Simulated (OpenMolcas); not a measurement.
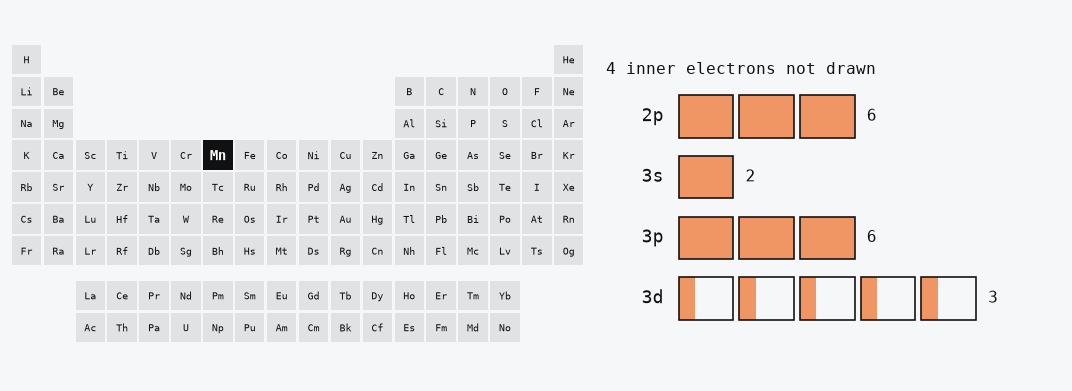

**Figure 1.** Left, the place of manganese in the periodic table; right, the outer shells of the leading configuration of the lowest level: a box for each of the 2l + 1 orbitals, shaded by the share of the shell that is filled, with the electron count at the right.

# Mn⁴⁺: multiconfigurational calculation (part 1 of 2)

Mn⁴⁺, among 5 point charges of −1.6 e at 2.03 Å, trigonal bipyramid (D3h), axial distortion 1.07, whose field is part of the energies. Computed at this level: state-averaged CASSCF, active space 3 electrons in the shell 3d, basis ANO-RCC-VTZP, DKH2 scalar Hamiltonian, spin-orbit coupling by RASSI with atomic mean-field integrals (OpenMolcas).

**Input file**
```
&GATEWAY
Coord
1

Mn 0.0 0.0 0.0
Basis=ANO-RCC-VTZP
Group=NoSym
NoMove
AngMom=0.0 0.0 0.0
AMFI
XField
5 Angstrom 0
2.030000 0.000000 0.000000 -1.600000
-1.015000 1.758032 0.000000 -1.600000
-1.015000 -1.758032 0.000000 -1.600000
0.000000 0.000000 2.172100 -1.600000
0.000000 0.000000 -2.172100 -1.600000
&SEWARD
&RASSCF
FileOrb=start.orb
Symmetry=1
Spin=4
nActEl=3 0 0
Inactive=9
Ras2=5
CIRoot=10 10 1
SDav=10
CIMx=300
Iter=120 100
PrWF=0.3
OrbListing=Nothing
MaxOrb=0
>>> COPY $Project.JobIph JOB001
&RASSCF
FileOrb=start.orb
Symmetry=1
Spin=2
nActEl=3 0 0
Inactive=9
Ras2=5
CIRoot=40 40 1
SDav=40
CIMx=300
Iter=120 100
PrWF=0.3
OrbListing=Nothing
MaxOrb=0
>>> COPY $Project.JobIph JOB002
&RASSI
NrOfJobIphs=2 10 40
1 2 3 4 5 6 7 8 9 10
1 2 3 4 5 6 7 8 9 10 11 12 13 14 15 16 17 18 19 20 21 22 23 24 25 26 27
28 29 30 31 32 33 34 35 36 37 38 39 40
IphNames
JOB001
JOB002
EJob
SpinOrbit
DIPRint=1.0
SOCoupling=1000.0
Subsets=2
Property=9
'ANGMOM' 1 'ANGMOM' 2 'ANGMOM' 3 'MLTPL  1' 1 'MLTPL  1' 2 'MLTPL  1' 3
'AMFI' 1 'AMFI' 2 'AMFI' 3
SOProperty=3
'ANGMOM' 1 'ANGMOM' 2 'ANGMOM' 3
```

The file start.orb holds starting orbitals from an earlier step. A driver script formed the levels outside the program, from RASSI's spin-orbit matrix and the active-space energies, averaged over the components of each term or state.

Hardware: 1 thread of Intel Xeon @ 2.90GHz (Ice Lake), 64 GiB of memory available, shared host.

Command:
```bash
OMP_NUM_THREADS=1 MOLCAS_MEM=1689 MOLCAS_PROJECT=a pymolcas a.inp > a.log  # once for each step of the input, in one work folder
```

**Log (extracts)**
```
--- SEWARD ---
Basis set label: MN.ANO-RCC...6S5P3D2F1G.

      Electronic valence basis set:
      ------------------
      Associated Effective Charge  25.000000 au
      Associated Actual Charge     25.000000 au
      Nuclear Model: Point charge

      Shell  nPrim  nBasis  Cartesian Spherical Contaminant
         s      21       6        X
         p      15       5        X
         d      10       3                 X
         f       6       2                 X
         g       4       1                 X
                  Relativistic Douglas-Kroll-Hess integrals:
                    - DKH order of Hamiltonian: 2
                    - DKH order of Properties : 0
                  Atomic mean-field integrals
--- RASSCF ---
Wave function specifications:
      -----------------------------

      Number of closed shell electrons          18
      Number of electrons in active shells       3
      Max number of holes in RAS1 space          0
      Max nr of electrons in RAS3 space          0
      Number of inactive orbitals                9
      Number of active orbitals                  5
      Number of secondary orbitals              45
      Spin quantum number                      1.5
      State symmetry                             1
Orbital specifications:
      -----------------------

      Symmetry species                           1
                                                 a
      Frozen orbitals                            0
      Inactive orbitals                          9
      Active orbitals                            5
      RAS1 orbitals                              0
      RAS2 orbitals                              5
      RAS3 orbitals                              0
      Secondary orbitals                        45
      Deleted orbitals                           0
      Number of basis functions                 59
      Number of CSFs                            10
      Number of root(s) required                10
      Iter CI   SX   CI       RASSCF       Energy    max ROT     max BLB   max BLB  Level Ln srch  Step   QN
          iter iter root      energy       change     param      element    value   shift minimum  type update
 Nr of preliminary CI iterations:   1
      Total energies have been shifted. Add                -1000.00 au
        1   1   11    0  -161.23855756    0.00E+00  -2.30E-01*   9  23 1 -5.91E-01*  0.00   0.00    SX    NO
        2   1   12    0  -161.63206406   -3.94E-01*  2.94E-02    8  22 1  2.26E-01*  0.00   0.00    SX    NO
        3   1   11    0  -161.65277676   -2.07E-02*  2.16E-02    9  23 1 -6.83E-02*  0.00   0.00    SX    NO
        4   1   11    0  -161.65609251   -3.32E-03*  1.08E-02    8  22 1  3.34E-02*  0.00   0.00    SX    NO
        5   1   11    0  -161.65671177   -6.19E-04*  3.88E-03    9  23 1 -1.44E-02*  0.00   0.68    QN   YES
        6   1    8    0  -161.65688312   -1.71E-04* -2.14E-04    9  23 1 -3.41E-04*  0.00   1.02    QN   YES
        7   1    7    0  -161.65688332   -2.02E-07*  9.50E-05    9  23 1  7.68E-05   0.00   0.75    QN   YES
        8   1    6    0  -161.65688335   -3.35E-08*  1.04E-05    6  17 1 -1.03E-05   0.00   0.97    QN   YES
        9   1    5    0  -161.65688335   -2.37E-10  -2.05E-06   13  35 1 -2.54E-06   0.00   0.77    QN   YES
      Convergence after  9 iterations
       10   1    5    0  -161.65688335   -3.32E-11  -2.05E-06    7  14 1  7.43E-07   0.00   0.77    QN   YES
      Natural orbitals and occupation numbers for root  1
      sym 1:   1.000000   1.000000   0.000000   1.000000  -0.000000
      Natural orbitals and occupation numbers for root  2
      sym 1:   1.000000   1.000000   0.000000   0.000000   1.000000
      Natural orbitals and occupation numbers for root  3
      sym 1:   0.714860   0.285140   1.000000   0.714860   0.285140
::    RASSCF root number  1 Total energy:  -1161.68853131
::    RASSCF root number  2 Total energy:  -1161.68853130
::    RASSCF root number  3 Total energy:  -1161.68402319
::    RASSCF root number  4 Total energy:  -1161.68402319
::    RASSCF root number  5 Total energy:  -1161.68169582
::    RASSCF root number  6 Total energy:  -1161.68168126
::    RASSCF root number  7 Total energy:  -1161.68096712
::    RASSCF root number  8 Total energy:  -1161.59392511
::    RASSCF root number  9 Total energy:  -1161.59392511
::    RASSCF root number 10 Total energy:  -1161.59153013
--- RASSCF ---
Wave function specifications:
      -----------------------------

      Number of closed shell electrons          18
      Number of electrons in active shells       3
      Max number of holes in RAS1 space          0
      Max nr of electrons in RAS3 space          0
      Number of inactive orbitals                9
      Number of active orbitals                  5
      Number of secondary orbitals              45
      Spin quantum number                      0.5
      State symmetry                             1
Orbital specifications:
      -----------------------

      Symmetry species                           1
                                                 a
      Frozen orbitals                            0
      Inactive orbitals                          9
      Active orbitals                            5
      RAS1 orbitals                              0
      RAS2 orbitals                              5
      RAS3 orbitals                              0
      Secondary orbitals                        45
      Deleted orbitals                           0
      Number of basis functions                 59
      Number of CSFs                            40
      Number of root(s) required                40
      Iter CI   SX   CI       RASSCF       Energy    max ROT     max BLB   max BLB  Level Ln srch  Step   QN
          iter iter root      energy       change     param      element    value   shift minimum  type update
 Nr of preliminary CI iterations:   1
      Total energies have been shifted. Add                -1000.00 au
        1   1   11    0  -161.52385256    0.00E+00  -1.30E-02   14  31 1 -1.20E-02*  0.00   0.00    SX    NO
        2   1   10    0  -161.52457553   -7.23E-04* -4.06E-03    8  21 1 -1.28E-02*  0.00   0.00    SX    NO
        3   1   10    0  -161.52465606   -8.05E-05* -2.11E-03    8  21 1  4.49E-03*  0.00   0.00    SX    NO
        4   1    9    0  -161.52467227   -1.62E-05*  9.57E-04    8  21 1 -2.32E-03*  0.00   0.00    SX    NO
        5   1    8    0  -161.52467584   -3.57E-06*  3.09E-04    8  21 1  1.06E-03*  0.00   0.68    QN   YES
        6   1    5    0  -161.52467685   -1.02E-06*  6.23E-06   14  18 1 -3.08E-06   0.00   1.00    QN   YES
        7   1    5    0  -161.52467685   -5.91E-11   1.85E-06   14  18 1  1.30E-06   0.00   0.73    QN   YES
      Convergence after  7 iterations
        8   1    5    0  -161.52467685   -1.05E-11   1.85E-06    6  17 1  1.49E-07   0.00   0.73    QN   YES
      Natural orbitals and occupation numbers for root  1
      sym 1:   0.640959   0.640953   0.719006   0.717165   0.281916
      Natural orbitals and occupation numbers for root  2
      sym 1:   0.640953   0.640959   0.717165   0.719006   0.281916
      Natural orbitals and occupation numbers for root  3
      sym 1:   0.474202   0.777992   0.474202   0.777992   0.495612
::    RASSCF root number  1 Total energy:  -1161.59319996
::    RASSCF root number  2 Total energy:  -1161.59319996
::    RASSCF root number  3 Total energy:  -1161.59229696
::    RASSCF root number  4 Total energy:  -1161.59204403
::    RASSCF root number  5 Total energy:  -1161.59204403
::    RASSCF root number  6 Total energy:  -1161.59170356
::    RASSCF root number  7 Total energy:  -1161.59170356
::    RASSCF root number  8 Total energy:  -1161.59054568
::    RASSCF root number  9 Total energy:  -1161.59053130
::    RASSCF root number 10 Total energy:  -1161.56480211
::    RASSCF root number 11 Total energy:  -1161.56449861
::    RASSCF root number 12 Total energy:  -1161.56449861
::    RASSCF root number 13 Total energy:  -1161.56312652
::    RASSCF root number 14 Total energy:  -1161.56312652
::    RASSCF root number 15 Total energy:  -1161.56108007
::    RASSCF root number 16 Total energy:  -1161.56108007
::    RASSCF root number 17 Total energy:  -1161.56042806
::    RASSCF root number 18 Total energy:  -1161.56042806
::    RASSCF root number 19 Total energy:  -1161.56005190
::    RASSCF root number 20 Total energy:  -1161.56004776
::    RASSCF root number 21 Total energy:  -1161.55954812
::    RASSCF root number 22 Total energy:  -1161.55954812
::    RASSCF root number 23 Total energy:  -1161.55874773
::    RASSCF root number 24 Total energy:  -1161.55080182
::    RASSCF root number 25 Total energy:  -1161.55080181
::    RASSCF root number 26 Total energy:  -1161.55041896
::    RASSCF root number 27 Total energy:  -1161.54831696
::    RASSCF root number 28 Total energy:  -1161.54831696
::    RASSCF root number 29 Total energy:  -1161.47235958
::    RASSCF root number 30 Total energy:  -1161.47235958
```

(Continued in part 2.) Outcome of the run: converged.

The OpenMolcas run behind this needed 13 s (wall time) on one thread of Intel Xeon Platinum 8375C (Ice Lake). The machine was shared, so the time is rough.
